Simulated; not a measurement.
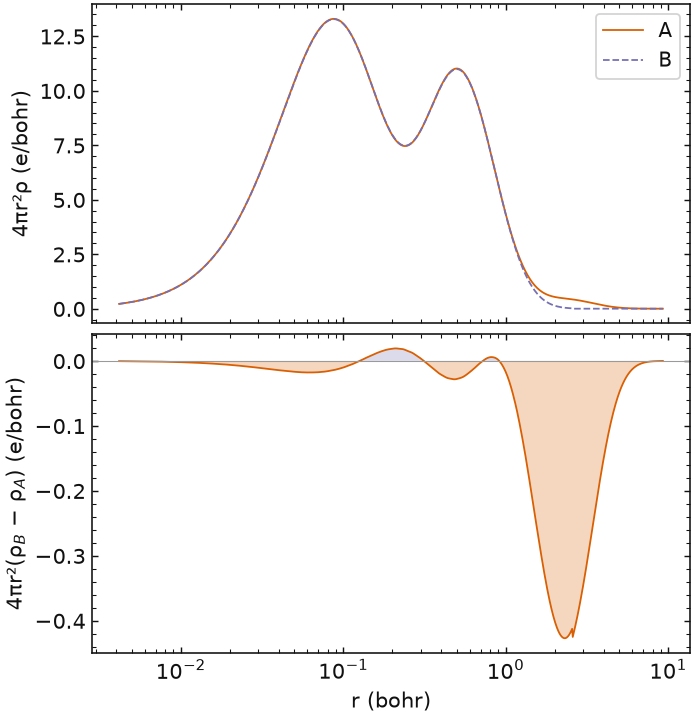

Two charge states of magnesium were computed: Mg²⁺ in [Ne]; Mg⁺ in [Ne] 3s1. All numbers are computed, not measured: Dirac Kohn-Sham, LDA (Slater exchange, Perdew-Wang correlation), spin-unpolarised, spherical densities, point nucleus (the in-house radial solver).

The plot shows both radial densities and the radial density of run B less that of run A; on the logarithmic r axis, areas aren't charges.

**Which run is A and which is B? Where does the charge move?**

A is Mg⁺ in [Ne] 3s1; B is Mg²⁺ in [Ne]. B holds hardly more charge than A anywhere and 1.0 electrons fewer where it is negative (most at r = 2.3 bohr), a net change of −1. The energy of B less that of A is 15.0 eV.

Run times: of two timed runs behind this, the shorter needed 0.05 s of wall time and the longer 0.06 s, on one thread (processor not recorded).
